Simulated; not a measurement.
## Hf2S (P6_3/mmc) as a reference phase

Aim: the relaxed structure and energy per atom of Hf2S (P6_3/mmc), a reference for formation energies.

Method: plane-wave PAW DFT, r2SCAN; relaxation of a reference phase for chemical potentials; PAW set soft_1.

## (1) The structure

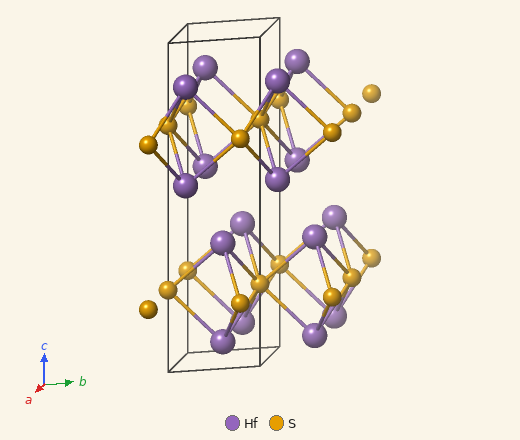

Start, viewed slightly off an axis; hafnium purple, sulfur orange. 2×2×1 cells are drawn. Bonds to atoms that aren't drawn are left out. Some periodic images of atoms are drawn too.

## (2) Reference phase

Cell and atoms are relaxed together, until forces and stress fall under their thresholds.

Input file r2scan/input.yaml:

```yaml
crystal:
  lattice:
    - [3.3742738, 0.0, 0.0]
    - [-1.6871369, 2.9222068, 0.0]
    - [0.0, 0.0, 11.717407]
  atoms:
    - { symbol: Hf, position: [0.66666667, 0.33333333, 0.89981164] }
    - { symbol: Hf, position: [0.33333333, 0.66666667, 0.39981164] }
    - { symbol: Hf, position: [0.66666667, 0.33333333, 0.60018836] }
    - { symbol: Hf, position: [0.33333333, 0.66666667, 0.10018836] }
    - { symbol: S, position: [0.0, 0.0, 0.75] }
    - { symbol: S, position: [0.0, 0.0, 0.25] }
basis:
  ecutwfc: 500
  xc_grid: 2
hamiltonian:
  xc: r2scan
  pseudopotentials: { kind: paw, paw: { folder: soft_1 } }
kpoints:
  mp_grid: { grid: [13, 13, 4] }
scf:
  occupations: { method: fermi_dirac, width: 0.05 }
  max_iter: 150
output:
  forces: true
  stress: true
relax:
  f_tol: 0.01
  max_steps: 60
  cell: {}
checkpoint:
  write: "../r2scan.run"
  compress: false
  write_wavefunctions: false
  write_every: 100000
```

Command:

```console
$ dft run input.yaml --threads 4 --pin off --max-ram 6594MiB --backend cpu --events-out ev --progress --plain --runs-dir out
```

Numbers of over 12 decimals in the logs are rounded to 6 here.

Log:

```text
[... repeated set-up lines and file paths are left out, and long positions are rounded to six places ...]
Engine: dft, aarch64-unknown-linux-gnu
Pseudopotentials: kind: paw
Pseudopotential: Hf, paw, valence charge 26, recommended cutoff 500 eV (meta_gga), soft_1/Hf.paw
Pseudopotential: S, paw, valence charge 6, recommended cutoff 500 eV (meta_gga), soft_1/S.paw
Functional definition: r2SCAN
  parameter k0 = 0.174
  parameter k1 = 0.065
  parameter a1 = 4.9479
  exchange = r2scan_x(k0 = k0, k1 = k1, a1 = a1)
  correlation = r2scan_c
Crystal: 6 atoms, lattice volume = 115.537 Å³
Basis set: ecut = 500 eV, 2923 PW (Γ), exchange–correlation on 50×50×180 points (8 copies of the dense FFT grid, shifted against one another)
Bands: 70, of which v1, the nominal top of the filled ones, is band 58 counted from 1 (57 counted from 0)
Symmetry: 24 space group operations
Space group: P63/mmc (ITA 194), of the structure as read, at distance tolerance 4.9e-5 Å
k-points: 63 of 676
Non-local potential: Hf, projectors of the file, l = 0: 3, l = 1: 2, l = 2: 2, l = 3: 3
Non-local potential: S, projectors of the file, l = 0: 2, l = 1: 2, l = 2: 1
PAW form: soft (Blöchl's): semilocal exchange-correlation on the pseudo side does not see the compensation charge
PAW frozen core: Hf, regenerated for the run's functional (the file was generated under x = pbe(κ = 0.804, μ = 0.219515), c = pbe(β = 0.066725))
PAW frozen core: S, regenerated for the run's functional (the file was generated under x = pbe(κ = 0.804, μ = 0.219515), c = pbe(β = 0.066725))
PAW one-centre angular grid: Hf, 974 points (default); XC on 224 Gauss nodes
PAW one-centre angular grid: S, 302 points (default); XC on 160 Gauss nodes
Initial density: superposition of atomic densities (chi_scale 0.1, normalization cell, long waves kept (reshape's long-wave potential 0.09 eV rms))
Initial wavefunctions: pseudopotential atomic-orbital guess
Functional: x = r2scan, c = r2scan; τ floored in thin density (d = 2e-4 eV/Å³)
SCF iter   1: F=—  HF=-64758.708749 eV  |F-HF|=—  |Δ(HF+E_count)|=         —  Δρ=6.80e-2  dr2=2.56e1  dr2_τ=1.63e-1  ethr=3.10e-3  ⟨swp⟩=6.0  Hψ=15293  notcnv=0  defer=12
preconditioner: auto → Kerker (q_TF=auto, 2.730 Å⁻¹)  [metal: Δε(μ)=0.028 eV  Ē_g=17.894 eV  σ=0.050 eV  W_gap=0.14  n_scr=52 (ndim 8)  ℏωp=35.9 eV  f_vac=0.000  D(μ)=1.53/eV (n_scr^D=4)]
SCF iter   2: F=—  HF=-64755.926126 eV  |F-HF|=—  |Δ(HF+E_count)|=    2.78e0  Δρ=4.19e-2  dr2=1.15e1  dr2_τ=5.62e-2  ethr=3.10e-3  ⟨swp⟩=3.4  Hψ=7557  notcnv=0  defer=220
SCF iter   3: F=—  HF=-64754.546531 eV  |F-HF|=—  |Δ(HF+E_count)|=    1.38e0  Δρ=2.12e-2  dr2=1.82e0  dr2_τ=4.65e-2  ethr=3.10e-3  ⟨swp⟩=3.9  Hψ=8613  notcnv=0  defer=222
SCF iter   4: F=—  HF=-64753.878093 eV  |F-HF|=—  |Δ(HF+E_count)|=   6.68e-1  Δρ=1.38e-2  dr2=4.49e-1  dr2_τ=5.02e-3  ethr=1.56e-3  ⟨swp⟩=3.1  Hψ=8618  notcnv=0  defer=227
SCF iter   5: F=—  HF=-64753.809050 eV  |F-HF|=—  |Δ(HF+E_count)|=   6.90e-2  Δρ=5.07e-3  dr2=3.46e-2  dr2_τ=3.67e-3  ethr=3.87e-4  ⟨swp⟩=3.7  Hψ=7995  notcnv=0  defer=227
SCF iter   6: F=—  HF=-64753.812863 eV  |F-HF|=—  |Δ(HF+E_count)|=   3.81e-3  Δρ=2.16e-3  dr2=6.42e-3  dr2_τ=2.21e-4  ethr=2.99e-5  ⟨swp⟩=4.1  Hψ=9719  notcnv=0  defer=222
SCF iter   7: F=—  HF=-64753.814254 eV  |F-HF|=—  |Δ(HF+E_count)|=   1.39e-3  Δρ=7.54e-4  dr2=6.04e-4  dr2_τ=2.79e-5  ethr=5.53e-6  ⟨swp⟩=2.0  Hψ=7227  notcnv=0  defer=222
SCF iter   8: F=—  HF=-64753.814318 eV  |F-HF|=—  |Δ(HF+E_count)|=   6.41e-5  Δρ=2.35e-4  dr2=1.11e-4  dr2_τ=2.92e-6  ethr=5.21e-7  ⟨swp⟩=2.0  Hψ=7100  notcnv=0  defer=222
SCF iter   9: F=—  HF=-64753.814301 eV  |F-HF|=—  |Δ(HF+E_count)|=   1.72e-5  Δρ=6.44e-5  dr2=9.12e-6  dr2_τ=3.19e-7  ethr=9.53e-8  ⟨swp⟩=2.0  Hψ=7492  notcnv=0  defer=222
SCF iter  10: F=—  HF=-64753.814310 eV  |F-HF|=—  |Δ(HF+E_count)|=   9.16e-6  Δρ=1.63e-5  dr2=2.61e-7  dr2_τ=1.18e-8  ethr=7.86e-9  ⟨swp⟩=2.0  Hψ=7749  notcnv=0  defer=222
SCF iter  11: F=-64753.814311 eV  HF=-64753.814311 eV  |F-HF|=2.41e-9  |Δ(HF+E_count)|=   1.25e-7  Δρ=7.93e-6  dr2=3.89e-8  dr2_τ=3.35e-9  ethr=8.62e-11  ⟨swp⟩=5.0  Hψ=19036  notcnv=0
SCF 1 converged in 11 iterations: F = -64753.814311 eV  dr2 = 3.89e-8
  greatest PAW one-centre occupation: 0.998 electrons in one spin orbital (limit 2), on the Hf atom at site 2 (counted from 0), in its partial waves of l = 3
relax step   1: F+E_penalty+E_count = -64753.81431053 eV  Δ(F+E_penalty+E_count) = +0.000e0 eV  max|allowed force component| = 2.820e-2 eV/Å  Δτ_max = 0.0000 Å  P = +0.917 GPa  Ω = 115.537 Å³  (11 SCF iters, dr2 threshold 1.00e-7 eV, accepted)
[... the SCF cycles and remarks between the steps are left out from here to the last step ...]
relax step   2: F+E_penalty+E_count = -64753.75248730 eV  Δ(F+E_penalty+E_count) = +6.182e-2 eV  max|allowed force component| = 4.219e-1 eV/Å  Δτ_max = 0.0332 Å  P = -3.532 GPa  Ω = 119.359 Å³  energy of the carried Pulay correction = -4.661e-4 eV  (9 SCF iters, dr2 threshold 6.00e-7 eV, rejected (line search))
relax step   3: F+E_penalty+E_count = -64753.81627464 eV  Δ(F+E_penalty+E_count) = -1.964e-3 eV  max|allowed force component| = 2.804e-2 eV/Å  Δτ_max = 0.0039 Å  P = +0.077 GPa  Ω = 116.220 Å³  energy of the carried Pulay correction = -8.432e-5 eV  (13 SCF iters, accepted)
relax step   4: F+E_penalty+E_count = -64753.81637162 eV  Δ(F+E_penalty+E_count) = -9.698e-5 eV  max|allowed force component| = 1.905e-2 eV/Å  Δτ_max = 0.0008 Å  P = +0.072 GPa  Ω = 116.217 Å³  energy of the carried Pulay correction = -8.404e-5 eV  (6 SCF iters, dr2 threshold 7.07e-8 eV, accepted)
relax step   5: F+E_penalty+E_count = -64753.81642930 eV  Δ(F+E_penalty+E_count) = -5.768e-5 eV  max|allowed force component| = 5.176e-3 eV/Å  Δτ_max = 0.0018 Å  P = -0.017 GPa  Ω = 116.292 Å³  energy of the carried Pulay correction = -9.322e-5 eV  (7 SCF iters, dr2 threshold 3.24e-8 eV, accepted)
Initial wavefunctions: pseudopotential atomic-orbital guess (no wavefunctions were taken with the density)
iter 1 solved again at ethr=2.44e-7 eV; its pass at ethr=3.10e-3 eV (dr2=2.83e-4 eV) is discarded
SCF iter   1: F=—  HF=-64753.816536 eV  |F-HF|=—  |Δ(HF+E_count)|=         —  Δρ=1.02e-5  dr2=2.02e-8  dr2_τ=4.09e-8  ethr=2.44e-7  ⟨swp⟩=4.0  Hψ=28894  notcnv=0
eigensolver tolerance schedule: the retry pair's looser diagonalisation over-reported the residual by 14001.08 of it (diagonalisation noise at an unbounded share of the residual, at the tolerance the schedule requests for it); [...]
SCF iter   2: F=—  HF=-64753.816526 eV  |F-HF|=—  |Δ(HF+E_count)|=   9.72e-6  Δρ=5.23e-6  dr2=8.12e-9  dr2_τ=6.12e-9  ethr=1.74e-11  ⟨swp⟩=3.6  Hψ=12044  notcnv=0
SCF iter   3: F=—  HF=-64753.816526 eV  |F-HF|=—  |Δ(HF+E_count)|=   1.17e-7  Δρ=2.39e-6  dr2=3.44e-9  dr2_τ=9.26e-10  ethr=7.00e-12  ⟨swp⟩=2.1  Hψ=7642  notcnv=0
SCF iter   4: F=—  HF=-64753.816526 eV  |F-HF|=—  |Δ(HF+E_count)|=   1.91e-8  Δρ=5.95e-7  dr2=9.33e-10  dr2_τ=4.46e-11  ethr=2.97e-12  ⟨swp⟩=2.0  Hψ=7056  notcnv=0
SCF iter   5: F=—  HF=-64753.816526 eV  |F-HF|=—  |Δ(HF+E_count)|=  2.69e-10  Δρ=3.87e-7  dr2=1.86e-10  dr2_τ=2.39e-11  ethr=1.00e-12  ⟨swp⟩=2.0  Hψ=6603  notcnv=0
SCF iter   6: F=-64753.816526 eV  HF=-64753.816526 eV  |F-HF|=1.46e-11  |Δ(HF+E_count)|=  6.11e-10  Δρ=6.76e-8  dr2=7.47e-12  dr2_τ=5.28e-13  ethr=1.00e-12  ⟨swp⟩=5.0  Hψ=18982  notcnv=0
SCF 6 converged in 6 iterations: F = -64753.816526 eV  dr2 = 7.47e-12
relax step   6: F+E_penalty+E_count = -64753.81652599 eV  Δ(F+E_penalty+E_count) = -9.669e-5 eV  max|allowed force component| = 5.254e-3 eV/Å  Δτ_max = 0.0000 Å  P = -0.016 GPa  Ω = 116.292 Å³  stress off target by 3.71e-2 GPa  SCF on the basis re-selected at this cell (its energy is not comparable with the rows above)  (6 SCF iters)
basis re-selected at this cell: Δ(F+E_penalty+E_count) = -9.669e-5 eV, ΔP = +0.000 GPa vs the last step (what re-selecting the basis moved, of the pressure what is left beyond the Pulay correction that the steps carried, after the strain that the cell walked [...]
SCF converged after 6 iterations
Free energy (F): -64753.816526 eV
Harris-Foulkes:  -64753.816526 eV  (|F-HF|=1.46e-11)
Internal energy: -64753.795270 eV  (E = F + TS)
E sigma→0 (E₀):  -64753.805898 eV
Entropy (-TS):   -0.021256 eV (-3.543 meV/atom)
Fermi energy:    17.120857 eV
--- Per-component energies (eV) ---
  E_band       = -163.338326
  E_kinetic    = 1846.668380
  E_local      = -27338.243009  (includes V_loc(G=0)·N_el)
  E_nonlocal   = 290.892934
  E_hartree    = 13273.556631
  E_xc         = -1177.456314
  E_vxc        = -1302.269377  (∫ρ·V_xc dr)
  E_paw        = -32115.280648  (= ΣΔE_a)
  E_vpaw       = -271.510415  (= ΣTr[D̂ρ^β])
  E_aug_tail   = 0.000339  (compensation charges beyond the density's cutoff)
  E_vtau       = 64.009810  (kinetic-family band-sum trace: ∫τ·v_τ [+ j·A + Jᵃ·Aᵃ] dr)
  E_ewald      = -19535.000265
  E_core_change = 1.066683  (= ΣΔE_core)
  E_smearing   = -0.021256  (= −TS)
  E_closure    = -0.000000  (closes the sum)
  Σ components = -64753.816526   (vs F -64753.816526, Δ=0.00e0)
--- Forces (eV/Å), atoms counted from 1 ---
  atom   1  Hf     0.00000000     0.00000000    -0.00525381
  atom   2  Hf     0.00000000    -0.00000000    -0.00525381
  atom   3  Hf     0.00000000     0.00000000     0.00525381
  atom   4  Hf    -0.00000000    -0.00000000     0.00525381
  atom   5  S     -0.00000000    -0.00000000     0.00000000
  atom   6  S     -0.00000000     0.00000000     0.00000000
  max |Σ_I F_I| component: 4.63e-17 eV/Å
--- Stress (GPa, compression-positive) ---
       -0.037091       0.000000       0.000000
        0.000000      -0.037091      -0.000000
        0.000000      -0.000000       0.026066
  P = ⅓ Tr σ = -0.0160 GPa (-0.160 kbar)
--- Relaxed structure (5 steps of the walk, 4 accepted, 1 SCFs on fresh bases) ---
  F+E_penalty+E_count = -64753.81652599 eV   max|allowed force component| = 5.254e-3 eV/Å   (the final SCF, on the basis selected at the relaxed cell)
  cell:  # Å, volume = 116.2918 Å³
    - [3.381407, 0, 0]
    - [-1.690704, 2.928385, 0]
    - [0.0, 0, 11.744204]
  atoms:
    - { symbol: Hf, position: [0.666667, 0.333333, 0.899698] }
    - { symbol: Hf, position: [0.333333, 0.666667, 0.399698] }
    - { symbol: Hf, position: [0.666667, 0.333333, 0.600302] }
    - { symbol: Hf, position: [0.333333, 0.666667, 0.100302] }
    - { symbol: S, position: [0, 0, 0.75] }
    - { symbol: S, position: [0, 0, 0.25] }
```

Elapsed: 80 s, on 4 threads of Arm Neoverse V2, shared host; peak memory 0.94 GiB.

Step by step:

| step | energy less that of the first step (eV) | largest force component (eV/Å) | pressure (GPa) | volume (Å³) |
| --- | --- | --- | --- | --- |
| 1 | 0.0000 | 0.0282 | 0.92 | 115.54 |
| 2 | 0.0618 | 0.4219 | -3.53 | 119.36 |
| 3 | -0.0020 | 0.0280 | 0.08 | 116.22 |
| 4 | -0.0021 | 0.0191 | 0.07 | 116.22 |
| 5 | -0.0021 | 0.0052 | -0.02 | 116.29 |
| 6* | -0.0022 | 0.0053 | -0.02 | 116.29 |

Relaxation steps marked * repeat the geometry before them on a plane-wave basis chosen anew for their cell, so energy and pressure can jump there. Relaxation step 2 was tried and not accepted.

Forces are held to the 24 operations that the run works with; a distortion that breaks them can't arise in this run.

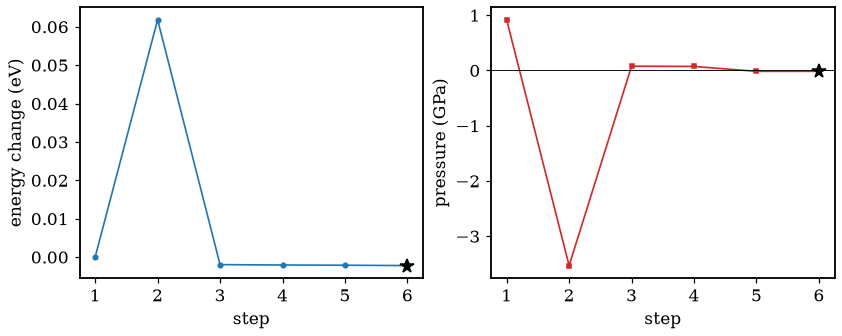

Energy and pressure along the relaxation. Stars mark steps on a basis chosen anew.

| conventional cell, symmetrised | before | after | change |
| --- | --- | --- | --- |
| a (Å) | 3.374 | 3.381 | +0.2 % |
| b (Å) | 3.374 | 3.381 | +0.2 % |
| c (Å) | 11.717 | 11.744 | +0.2 % |
| volume (Å³/atom) | 19.26 | 19.38 | +0.7 % |

Final coordinates:

```xyz
6
Lattice="3.3814 0.0000 0.0000 -1.6907 2.9284 0.0000 0.0000 0.0000 11.7442" Properties=species:S:1:pos:R:3 pbc="T T T"
Hf    1.6907    0.9761   10.5662
Hf    0.0000    1.9523    4.6941
Hf    1.6907    0.9761    7.0501
Hf    0.0000    1.9523    1.1780
S     0.0000    0.0000    8.8082
S     0.0000    0.0000    2.9361
```

Numbers from this step:

* energy per atom on the program's zero: -10792.3010 eV

The relaxation ends with a largest force component of 0.0053 eV/Å and a pressure of -0.02 GPa.

## (3) Results

```json
{"formation energy from Hf (hcp) and S (Pnnm)": "-1.171 eV/atom", "volume per atom, start and end": "19.26 and 19.38 Å³", "cell vectors at the end, lengths": "3.381, 3.381, 11.744 Å"}
```

In words: The cell grew by 0.7 % in volume. The energy per atom is on the program's own zero and has a meaning only in differences between runs alike.

[Logs are printed without paths, hosts, clocks, repeated set-up lines and the standing remarks that a program may print on its own settings, such as how far it seeks lower states.]

[Elemental Th, Pa, Ac and Ra were run at their measured lattice, without relaxation.]

[Hosts, paths, dates, database ids (printed as entryN), source tags and the programs' standing remarks are cut or masked in the printed files.]
